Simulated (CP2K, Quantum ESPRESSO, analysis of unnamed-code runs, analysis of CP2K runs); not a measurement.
# Levels of H_i (bond centre, by O) in SnO2 (P4_2/mnm), rung by rung (CP2K), part 2 of 2

We place the charge-transition levels of H_i (bond centre, by O) in SnO2 (P4_2/mnm) with atom-centred orbitals, then repeat the energies at other levels of method to see what holds. Model: a cell of 72 host atoms with 1 H put in.

CP2K 2026.2; CP2K Gaussian and plane waves DFT, PBEsol, SR-DZVP basis, GTH potentials; charged supercells in a uniform background, point-charge correction with alignment at far sites; the defect is named by its starting site, which the atom put in leaves on relaxing, at some charges or all; energies and band edges count from a defect-free reference that was run again at each level.

So far. Step 2 (Band edges): The gap at this level is 0.78 eV. The plane-wave run of the sampling test gives 0.91 eV with the same functional, on its own k-points and positions; whether basis, potentials, k-points or positions make the difference was not traced.

### Step 3. Relaxing each charge state (continued)

Level of this step: CP2K Gaussian and plane waves DFT, PBEsol, SR-DZVP basis, GTH potentials; relaxation of all atoms of a defect supercell (CP2K).

Relaxation path (22 of 26):

| step | energy less that of the first step (eV) |
| --- | --- |
| 0 | 0.0000 |
| 1 | -1.9524 |
| 2 | -2.7837 |
| 4 | -3.5420 |
| 5 | -3.9202 |
| 6 | -4.2868 |
| 7 | -4.4803 |
| 8 | -4.8094 |
| 10 | -5.2674 |
| 11 | -5.3725 |
| 12 | -5.4305 |
| 13 | -5.4647 |
| 14 | -5.4887 |
| 15 | -5.5074 |
| 17 | -5.5263 |
| 18 | -5.5321 |
| 19 | -5.5366 |
| 20 | -5.5396 |
| 21 | -5.5423 |
| 23 | -5.5454 |
| 24 | -5.5465 |
| 25 | -5.5494 |

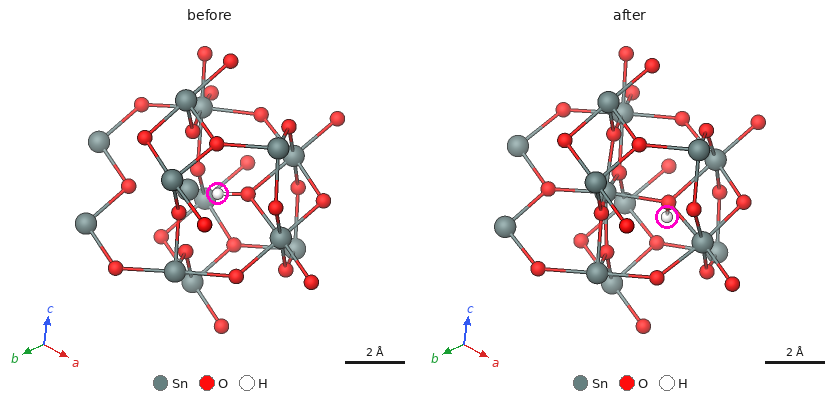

Before and after: the atoms that start within 5 Å of the centre. H73, which moves most, is ringed if it is among them.

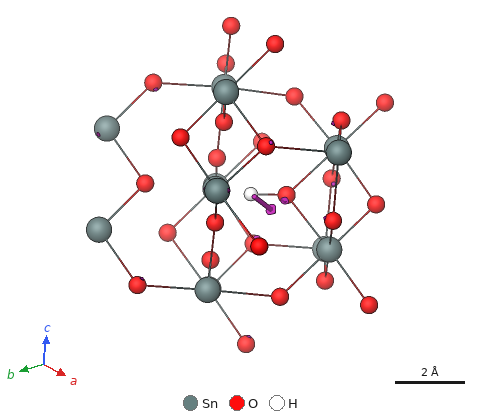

Displacements in the relaxation near the centre, scaled, the mean shift taken out; the longest in the cell stands for 1.56 Å.

The atoms that moved most (Å, the mean shift of all atoms taken out):

| atom | dx | dy | dz | length |
| --- | --- | --- | --- | --- |
| H73 | 1.531 | 0.310 | 0.028 | 1.563 |
| O28 | 0.198 | 0.249 | -0.040 | 0.320 |
| O63 | -0.127 | -0.241 | 0.039 | 0.275 |
| Sn31 | -0.007 | -0.037 | -0.149 | 0.153 |
| O18 | -0.067 | 0.101 | -0.050 | 0.131 |
| O71 | -0.010 | -0.059 | -0.113 | 0.128 |
| Sn25 | -0.112 | 0.037 | -0.038 | 0.124 |
| O54 | -0.099 | 0.013 | -0.066 | 0.120 |

Neighbours of H73 at the end:

| atom | distance (Å) |
| --- | --- |
| O28 | 1.018 |
| O63 | 1.867 |
| O71 | 2.332 |
| O65 | 2.352 |
| Sn25 | 2.442 |
| O36 | 2.447 |
| O30 | 2.461 |
| Sn68 | 2.627 |
| Sn61 | 2.627 |
| Sn62 | 2.644 |

Energies on the run's own zero. States near gap, by row:

| spin | k | band | energy (eV) | filled by count |
| --- | --- | --- | --- | --- |
| up | 0 | 189 | 4.219 | 1 |
| up | 0 | 190 | 4.231 | 1 |
| up | 0 | 191 | 4.247 | 1 |
| up | 0 | 192 | 4.793 | 1 |
| up | 0 | 193 | 5.545 | 1 |
| up | 0 | 194 | 8.723 | 0 |
| up | 0 | 195 | 8.787 | 0 |
| up | 0 | 196 | 8.849 | 0 |
| up | 0 | 197 | 8.866 | 0 |
| down | 0 | 188 | 4.202 | 1 |
| down | 0 | 189 | 4.229 | 1 |
| down | 0 | 190 | 4.242 | 1 |
| down | 0 | 191 | 4.257 | 1 |
| down | 0 | 192 | 4.803 | 1 |
| down | 0 | 193 | 5.6 | 0 |
| down | 0 | 194 | 8.768 | 0 |
| down | 0 | 195 | 8.832 | 0 |
| down | 0 | 196 | 8.892 | 0 |

The states that were run, at the zone centre alone, on 1 thread of Arm Neoverse V2, shared host:

| charge | moment (μB) | outcome | structures computed | largest displacement of a host atom from its site (Å) | lowest empty less highest filled level (eV) |
| --- | --- | --- | --- | --- | --- |
| +1 | 0 | converged | 24 | 0.33 | 0.78 |
| −1 | 0 | converged | 27 | 0.33 | 3.18 |
| 0 | 1 | converged | 26 | 0.33 | 0.05 |

Against the host's sites the lattice moves most at charge −1 (0.33 Å); the smallest move among the states is 0.33 Å.

At charge −1, 0 and +1 the atom put in ends up to 1.56 Å from where it was put, so the defect's name tells the start alone.

### Step 4. Corrections and levels

A charged cell interacts with its images and the background. The point-charge term, screened by the static dielectric constant, takes that out, and the potential far from the defect is aligned with the host's. Chemical potentials: H (H2 molecule), O (O2 molecule) and Sn (alpha-Sn (diamond)), run alike.

By state, in eV; the first energy still holds the atoms taken out or put in:

| charge | moment (μB) | energy over the host, electrons at the valence top | point-charge term | potential shift at far sites | its spread | correction |
| --- | --- | --- | --- | --- | --- | --- |
| −1 | 0 | -15.811 | 0.169 | 0.147 | 0.106 | 0.021 |
| 0 | 1 | -16.606 | 0.000 | - | - | 0.000 |
| +1 | 0 | -17.373 | 0.169 | 0.003 | 0.086 | 0.172 |

Potentials at atomic sites for charge −1, some of the atoms; distances and the model charge refer to the site on which the defect was built:

| atom | distance from that site (Å) | potential less the host's (eV) | point-charge model (eV) |
| --- | --- | --- | --- |
| O28 | 1.013 | -0.953 | 0.852 |
| Sn62 | 2.933 | -0.138 | 0.073 |
| O18 | 3.434 | 0.048 | 0.034 |
| Sn44 | 3.831 | 0.132 | 0.005 |
| O33 | 4.424 | 0.121 | -0.045 |
| Sn8 | 4.739 | 0.100 | -0.036 |
| O72 | 5.140 | -0.043 | -0.030 |
| Sn55 | 5.206 | 0.178 | -0.060 |
| O59 | 5.717 | 0.109 | -0.072 |
| Sn2 | 6.486 | 0.188 | -0.088 |
| O41 | 7.276 | 0.094 | -0.094 |

Over the charge states the far sites scatter by a standard deviation of up to 0.11 eV about the model, a measure of how poorly the alignment is known.

Limit set by the element alone; other compounds of these elements are not counted. Chemical potentials from the elements' reference states: O 0.00 eV, Sn -4.47 eV, H 0.00 eV. Formation energies (O-rich), with the Fermi level at the valence top and at the conduction bottom (gap 0.78 eV):

| charge | at valence top (eV) | at conduction bottom (eV) | correction included (eV) |
| --- | --- | --- | --- |
| +1 | -1.68 | -0.90 | 0.17 |
| 0 | -1.08 | -1.08 | 0.00 |
| −1 | -0.26 | -1.04 | 0.02 |

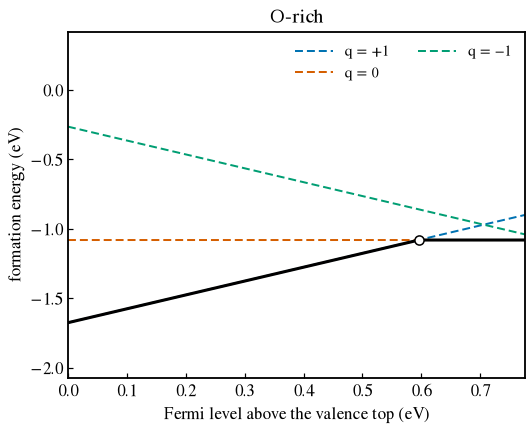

Formation energy against Fermi level; the thick line follows the lowest charge state and circles mark the transition levels.

Limit set by the element alone; other compounds of these elements are not counted. Chemical potentials from the elements' reference states: Sn 0.00 eV, O -2.23 eV, H 0.00 eV. Formation energy by charge state (Sn-rich; gap 0.78 eV):

| charge | at valence top (eV) | at conduction bottom (eV) | correction included (eV) |
| --- | --- | --- | --- |
| +1 | -1.68 | -0.90 | 0.17 |
| 0 | -1.08 | -1.08 | 0.00 |
| −1 | -0.26 | -1.04 | 0.02 |

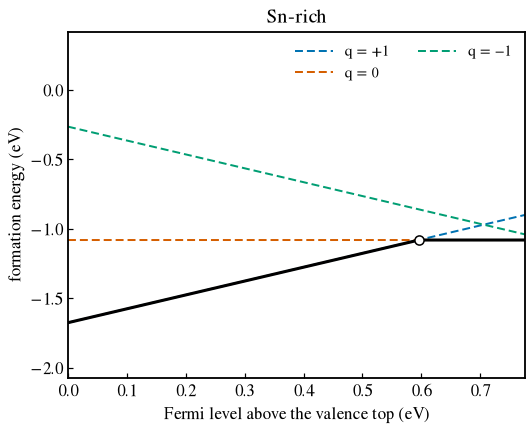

Formation energy against Fermi level; the thick line follows the lowest charge state and circles mark the transition levels.

So at this level: (+1/0) at 0.60 eV (0.77 without the correction) and (0/−1) at 0.82 eV (0.80 without the correction), in a gap of 0.78 eV. (0/−1) lies outside the gap, so the charge beyond is not the lowest at any Fermi level in the gap, within the error of the correction. Before or after the correction (+1/0) lies near a band edge or past it: the carrier may then sit in a band, where the correction doesn't apply, so this need not be the level of a bound state. At charge 0, 38 % of the majority spin lies within 4 Å of the centre, against 38 % for an even spread, which points to a carrier spread as in a band; the levels next to it are then no levels of a bound state. At the zone centre alone a defect band is sampled at one point, which in cells of this size can move these levels by tenths of an eV or more.

### Step 5. CP2K, HSE06, UZH-DZVP, ADMM, Γ

PBEsol makes the gap too small and spreads bound carriers. HSE06 mixes in exact exchange, which the auxiliary density matrix method (ADMM) makes affordable here, with the basis and potentials made for hybrids (UZH-DZVP); a short PBE run supplies the starting orbitals and screens the integrals. The structures are kept, so only the electrons respond.

The input, defect.inp:

```
&GLOBAL
  PROJECT defect
  RUN_TYPE ENERGY
  PRINT_LEVEL LOW
&END GLOBAL
&FORCE_EVAL
  METHOD QS
  &DFT
    BASIS_SET_FILE_NAME BASIS_MOLOPT_UZH
    BASIS_SET_FILE_NAME BASIS_ADMM_UZH
    POTENTIAL_FILE_NAME POTENTIAL_UZH
    CHARGE -1
    &AUXILIARY_DENSITY_MATRIX_METHOD
      ADMM_TYPE ADMM2
      EXCH_CORRECTION_FUNC PBEX
    &END AUXILIARY_DENSITY_MATRIX_METHOD
    WFN_RESTART_FILE_NAME start-RESTART.wfn
    &MGRID
      CUTOFF 500
      REL_CUTOFF 45
      NGRIDS 5
    &END MGRID
    &QS
      METHOD GPW
      MIN_PAIR_LIST_RADIUS -1
      EPS_DEFAULT 1.0E-10
    &END QS
    &SCF
      SCF_GUESS RESTART
      EPS_SCF 1.0E-6
      MAX_SCF 16
      &OT ON
        MINIMIZER DIIS
        PRECONDITIONER FULL_SINGLE_INVERSE
        ENERGY_GAP 0.001
      &END OT
      &OUTER_SCF ON
        EPS_SCF 1.0E-6
        MAX_SCF 12
      &END OUTER_SCF
    &END SCF
    &XC
      &XC_FUNCTIONAL
        &HYB_GGA_XC_HSE06
        &END HYB_GGA_XC_HSE06
      &END XC_FUNCTIONAL
      &HF
        FRACTION 0.25
        &SCREENING
          EPS_SCHWARZ 1.0E-6
          SCREEN_ON_INITIAL_P T
        &END SCREENING
        &MEMORY
          MAX_MEMORY 1265
        &END MEMORY
        &INTERACTION_POTENTIAL
          POTENTIAL_TYPE SHORTRANGE
          OMEGA 0.11
        &END INTERACTION_POTENTIAL
      &END HF
    &END XC
    &PRINT
      &MULLIKEN ON
        &EACH
          QS_SCF 0
          GEO_OPT 0
          CELL_OPT 0
          MD 0
        &END EACH
        ADD_LAST NUMERIC
      &END MULLIKEN
      &MO_CUBES ON
        NHOMO 8
        NLUMO 5
        WRITE_CUBE F
        &EACH
          QS_SCF 0
          GEO_OPT 0
          CELL_OPT 0
          MD 0
        &END EACH
        ADD_LAST NUMERIC
      &END MO_CUBES
      &E_DENSITY_CUBE ON
        STRIDE 2 2 2
        &EACH
          QS_SCF 0
          GEO_OPT 0
          CELL_OPT 0
          MD 0
        &END EACH
        ADD_LAST NUMERIC
      &END E_DENSITY_CUBE
      &V_HARTREE_CUBE ON
        STRIDE 2 2 2
        &EACH
          QS_SCF 0
          GEO_OPT 0
          CELL_OPT 0
          MD 0
        &END EACH
        ADD_LAST NUMERIC
      &END V_HARTREE_CUBE
    &END PRINT
  &END DFT
  &SUBSYS
    &CELL
      A 9.5296360000 0.0000000000 0.0000000000
      B 0.0000000000 9.5296360000 0.0000000000
      C 0.0000000000 0.0000000000 9.6224994000
      PERIODIC XYZ
    &END CELL
    &COORD
      Sn  2.3581970000 2.4054750000 1.6099700000
      Sn  -0.0037390000 -0.0138760000 0.0059340000
[... 22 atom lines left out ...]
      Sn  2.2055710000 7.2220300000 4.8185170000
[... 2 atom lines left out ...]
      O   3.9935850000 5.9633540000 4.8227680000
[... 1 atom line left out ...]
      O   3.2431330000 8.0679240000 3.2294500000
[... 4 atom lines left out ...]
      O   1.4594240000 6.1804170000 6.4062230000
      O   3.2458440000 8.0684600000 6.4100860000
[... 36 atom lines left out ...]
      H   4.6095450000 6.7748940000 4.8259740000
    &END COORD
    &KIND Sn
      BASIS_SET DZVP-MOLOPT-PBE0-GTH-q4
      POTENTIAL GTH-PBE0-q4
      BASIS_SET AUX_FIT admm-dz-q4
    &END KIND
    &KIND O
      BASIS_SET DZVP-MOLOPT-PBE0-GTH-q6
      POTENTIAL GTH-PBE0-q6
      BASIS_SET AUX_FIT admm-dz-q6
    &END KIND
    &KIND H
      BASIS_SET DZVP-MOLOPT-PBE0-GTH-q1
      POTENTIAL GTH-PBE0-q1
      BASIS_SET AUX_FIT admm-dz-q1
    &END KIND
    &PRINT
      &ATOMIC_COORDINATES ON
      &END ATOMIC_COORDINATES
      &CELL ON
      &END CELL
    &END PRINT
  &END SUBSYS
  &PRINT
    &FORCES ON
    &END FORCES
  &END PRINT
&END FORCE_EVAL
```

The input, start.inp:

```
&GLOBAL
  PROJECT start
  RUN_TYPE ENERGY
  PRINT_LEVEL LOW
&END GLOBAL
&FORCE_EVAL
  METHOD QS
  &DFT
    BASIS_SET_FILE_NAME BASIS_MOLOPT_UZH
    BASIS_SET_FILE_NAME BASIS_ADMM_UZH
    POTENTIAL_FILE_NAME POTENTIAL_UZH
    CHARGE -1
    &MGRID
      CUTOFF 500
      REL_CUTOFF 45
      NGRIDS 5
    &END MGRID
    &QS
      METHOD GPW
      EPS_DEFAULT 1.0E-10
    &END QS
    &SCF
      SCF_GUESS ATOMIC
      EPS_SCF 1.0E-4
      MAX_SCF 16
      &OT ON
        MINIMIZER DIIS
        PRECONDITIONER FULL_ALL
        ENERGY_GAP 0.001
      &END OT
      &OUTER_SCF ON
        EPS_SCF 1.0E-4
        MAX_SCF 12
      &END OUTER_SCF
    &END SCF
    &XC
      &XC_FUNCTIONAL PBE
      &END XC_FUNCTIONAL
    &END XC
    &PRINT
      &MULLIKEN ON
        &EACH
          QS_SCF 0
          GEO_OPT 0
          CELL_OPT 0
          MD 0
        &END EACH
        ADD_LAST NUMERIC
      &END MULLIKEN
      &MO_CUBES ON
        NHOMO 8
        NLUMO 5
        WRITE_CUBE F
        &EACH
          QS_SCF 0
          GEO_OPT 0
          CELL_OPT 0
          MD 0
        &END EACH
        ADD_LAST NUMERIC
      &END MO_CUBES
    &END PRINT
  &END DFT
  &SUBSYS
    &CELL
      A 9.5296360000 0.0000000000 0.0000000000
      B 0.0000000000 9.5296360000 0.0000000000
      C 0.0000000000 0.0000000000 9.6224994000
      PERIODIC XYZ
    &END CELL
    &COORD
      Sn  2.3581970000 2.4054750000 1.6099700000
      Sn  -0.0037390000 -0.0138760000 0.0059340000
[... 22 atom lines left out ...]
      Sn  2.2055710000 7.2220300000 4.8185170000
[... 2 atom lines left out ...]
      O   3.9935850000 5.9633540000 4.8227680000
[... 1 atom line left out ...]
      O   3.2431330000 8.0679240000 3.2294500000
[... 4 atom lines left out ...]
      O   1.4594240000 6.1804170000 6.4062230000
      O   3.2458440000 8.0684600000 6.4100860000
[... 36 atom lines left out ...]
      H   4.6095450000 6.7748940000 4.8259740000
    &END COORD
    &KIND Sn
      BASIS_SET DZVP-MOLOPT-PBE0-GTH-q4
      POTENTIAL GTH-PBE0-q4
    &END KIND
    &KIND O
      BASIS_SET DZVP-MOLOPT-PBE0-GTH-q6
      POTENTIAL GTH-PBE0-q6
    &END KIND
    &KIND H
      BASIS_SET DZVP-MOLOPT-PBE0-GTH-q1
      POTENTIAL GTH-PBE0-q1
    &END KIND
    &PRINT
      &ATOMIC_COORDINATES ON
      &END ATOMIC_COORDINATES
      &CELL ON
      &END CELL
    &END PRINT
  &END SUBSYS
  &PRINT
    &FORCES ON
    &END FORCES
  &END PRINT
&END FORCE_EVAL
```

The run is started by

```
$ OMP_NUM_THREADS=1 cp2k.psmp -i start.inp -o start.out
$ OMP_NUM_THREADS=1 cp2k.psmp -i defect.inp -o defect.out
```

Numbers of over 12 decimals in the logs are rounded to 6 here.

The program printed:

```text
CP2K| version string:                                       CP2K version 2026.2
 CP2K| Input file name                                                defect.inp

[...]
GLOBAL| Basis set file name                                    BASIS_MOLOPT_UZH
 GLOBAL| Potential file name                                       POTENTIAL_UZH
[...]
GLOBAL| Project name                                                     defect
 GLOBAL| Run type                                                         ENERGY
[...]
GLOBAL| Total number of message passing processes                             1
 GLOBAL| Number of threads for this process                                    1
[...]
CELL| Volume [angstrom^3]:                                           873.857298
 CELL| Vector a [angstrom]:       9.530     0.000     0.000   |a| =     9.529636
 CELL| Vector b [angstrom]:       0.000     9.530     0.000   |b| =     9.529636
 CELL| Vector c [angstrom]:       0.000     0.000     9.622   |c| =     9.622499
 CELL| Angle (b,c), alpha [degree]:                                    90.000000
 CELL| Angle (a,c), beta  [degree]:                                    90.000000
 CELL| Angle (a,b), gamma [degree]:                                    90.000000
 CELL| Numerically orthorhombic:                                             YES
 CELL| Periodicity                                                           XYZ

[...]
TOTAL NUMBERS AND MAXIMUM NUMBERS

  Total number of            - Atomic kinds:                                   3
                             - Atoms:                                         73
                             - Shell sets:                                    73
[...]
Hartree-Fock Exchange energy:                               -36.018899

  Total energy:                                              -853.896040

  outer SCF iter =    1 RMS gradient =   0.66E-06 energy =       -853.8960403234
  outer SCF loop converged in   1 iterations or   10 steps

 The electron density is written in Cube    file format to the file:

 defect-ELECTRON_DENSITY-1_0.cube

 !-----------------------------------------------------------------------------!
                     Mulliken Population Analysis

 #  Atom  Element  Kind  Atomic population                           Net charge
       1     Sn       1          1.886929                              2.113071
       2     Sn       1          1.872123                              2.127877
       3     O        2          7.091710                             -1.091710
[...]
72     O        2          7.094289                             -1.094289
      73     H        3          0.718527                              0.281473
 # Total charge                            386.000000                 -1.000000

 !-----------------------------------------------------------------------------!

  Eigenvalues of the occupied subspace spin            1
 ---------------------------------------------
      -0.66616624     -0.62827348     -0.60621172     -0.60238272
      -0.60203664     -0.60141973     -0.60068673     -0.59616339
      -0.58829893     -0.58564646     -0.58357711     -0.58186760
[...]
0.11326445      0.11350918      0.11397674      0.13288146
       0.20433230
 Fermi Energy [eV] :    5.560165

  Using OT eigensolver for additional unoccupied orbitals spin            1
  Lowest Eigenvalues of the unoccupied subspace spin            1
 -----------------------------------------------------
 OT| Eigensolver reached convergence in 143 iterations
       0.33378554      0.33659922      0.33863867      0.33956844
       0.35080013

 HOMO - LUMO gap [eV] :    3.522602

 ENERGY| Total FORCE_EVAL ( QS ) energy [hartree]           -853.896040
```

By state, in eV; the first energy still holds the atoms taken out or put in:

| charge | moment (μB) | energy over the host, electrons at the valence top | point-charge term | potential shift at far sites | its spread | correction |
| --- | --- | --- | --- | --- | --- | --- |
| −1 | 0 | -14.247 | 0.169 | 0.152 | 0.112 | 0.016 |
| 0 | 1 | -16.353 | 0.000 | - | - | 0.000 |
| +1 | 0 | -18.477 | 0.169 | 0.008 | 0.090 | 0.177 |

Against the first level the gap goes from 0.78 to 2.24 eV, and the level that moves most, (+1/0), from 0.60 to 1.95 eV; counted from the conduction bottom it moves by 0.12 eV, so it follows the conduction band more closely, by this count alone (no common zero is set between the two levels of method). At charge 0, 39 % of the majority spin lies within 4 Å of the centre, against 38 % for an even spread, which points to a carrier spread as in a band; the levels next to it are then no levels of a bound state.

### Step 6. Side by side

Gap and levels in eV, each above its own valence top:

| level of method | gap | (+1/0) | (0/−1) | runs |
| --- | --- | --- | --- | --- |
| CP2K, PBEsol, SR-DZVP, Γ | 0.78 | 0.60 | 0.82 | relaxations |
| CP2K, HSE06, UZH-DZVP, ADMM, Γ | 2.24 | 1.95 | 2.12 | single points |

Values below zero or above the gap of their row lie outside the gap.

Formation energies in eV with the Fermi level at the valence top and the elements as references, each run at its own level:

| level of method | +1 | 0 | −1 |
| --- | --- | --- | --- |
| CP2K, PBEsol, SR-DZVP, Γ | -1.68 | -1.08 | -0.26 |
| CP2K, HSE06, UZH-DZVP, ADMM, Γ | -2.42 | -0.47 | 1.65 |

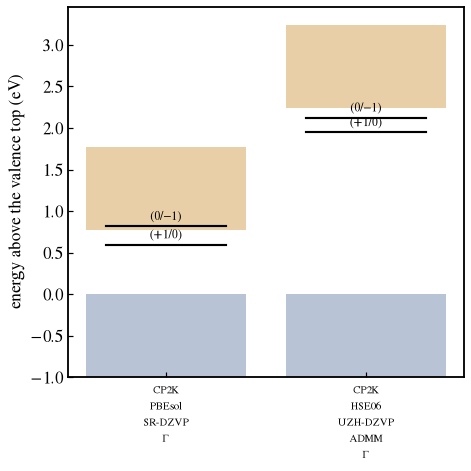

Transition levels between the valence band (below) and the conduction band (above), by level of method.

### Step 7. What came out

```yaml
gap_of_the_host_cp2k_pbesol: 0.78 eV
gap_with_hse06: 2.24 eV
level_plus_1_over_0_cp2k_pbesol_sr_dzvp_gamma: 0.60 eV above the valence top, near a band edge before or after the correction
level_0_minus_1_cp2k_pbesol_sr_dzvp_gamma: 0.82 eV above the valence top, near a band edge before or after the correction
level_plus_1_over_0_cp2k_hse06_uzh_dzvp_admm_gamma: 1.95 eV above the valence top, near a band edge before or after the correction
level_0_minus_1_cp2k_hse06_uzh_dzvp_admm_gamma: 2.12 eV above the valence top, near a band edge before or after the correction
```

At the level trusted most (CP2K, HSE06, UZH-DZVP, ADMM, Γ) the charge changes at 1.95 eV (+1/0) and 2.12 eV (0/−1) above the valence top, in a gap of 2.24 eV. Without the point-charge correction (+1/0) and (0/−1) would lie near a band edge or past it, so the depth rests on a correction that holds for a bound carrier alone. At charge 0, 39 % of the majority spin on the atoms lies within 4 Å of the centre, against 38 % for an even spread over the atoms of the kind that holds most of it, so that carrier is spread as in a band, and the levels next to it are no levels of a bound state. (0/−1) lies within 0.15 eV of a band edge, so whether the charge beyond is stable at all is within the error of the correction. HSE06, with its own basis and potentials, opens the gap by 1.47 eV, and the levels move by 1.31 to 1.35 eV against the valence top; a relaxation under the hybrid, not done here, would move them further. CP2K warns that the screened exchange reaches further than half the cell and that total energies may suffer; neither this nor the small auxiliary basis was tested against a larger cell or plane waves, so the hybrid's gap and levels are rough. Only the charges −1, 0 and +1 were placed; others may be stable too. Keep in mind: sampling at the zone centre alone can move energies of charged and open-shell states by tenths of an eV or more in cells of this size; where a gas molecule sets a chemical potential or the host's formation energy, its binding is uncorrected; spin–orbit coupling, which can matter with heavy atoms, is left out.

Computed beside measured:

| quantity | measured | CP2K HSE06 | CP2K PBEsol |
| --- | --- | --- | --- |
| band gap (least gap of the host) (eV) | 3.6 | 2.24 (-1.36 eV) | 0.78 (-2.82 eV) |

Measured values from pmc:6679235 (2019).

Verdict: For the band gap, of the levels listed nearest comes CP2K HSE06 (-1.36 eV) and farthest CP2K PBEsol (-2.82 eV). Local and semilocal functionals usually give gaps below the measured ones. Spin-orbit coupling, left out here, can change the gap with such heavy elements. Zero-point and thermal motion shift the measured gap.

[Logs are printed without paths, hosts, clocks, repeated set-up lines and the standing remarks that a program may print on its own settings, such as how far it seeks lower states.]

[Hosts, paths, dates, database ids (printed as entryN), source tags and the programs' standing remarks are cut or masked in the printed files.]

[For some hosts the program warned that the k-mesh of the response run may be too coarse for force constants and the static dielectric constant; such warnings are not shown here.]

[Charge tables in the logs are Mulliken or Hirshfeld populations, whose sizes and signs can differ; where basis functions stand at a vacancy, SIESTA counts their charge against the missing atom's valence.]

[In relaxation paths of CP2K, step 0 can be the structure after the first move, since the trajectory file begins there, and the last row can be the final structure solved once more.]

[This study's Quantum ESPRESSO runs used version 7.5.]
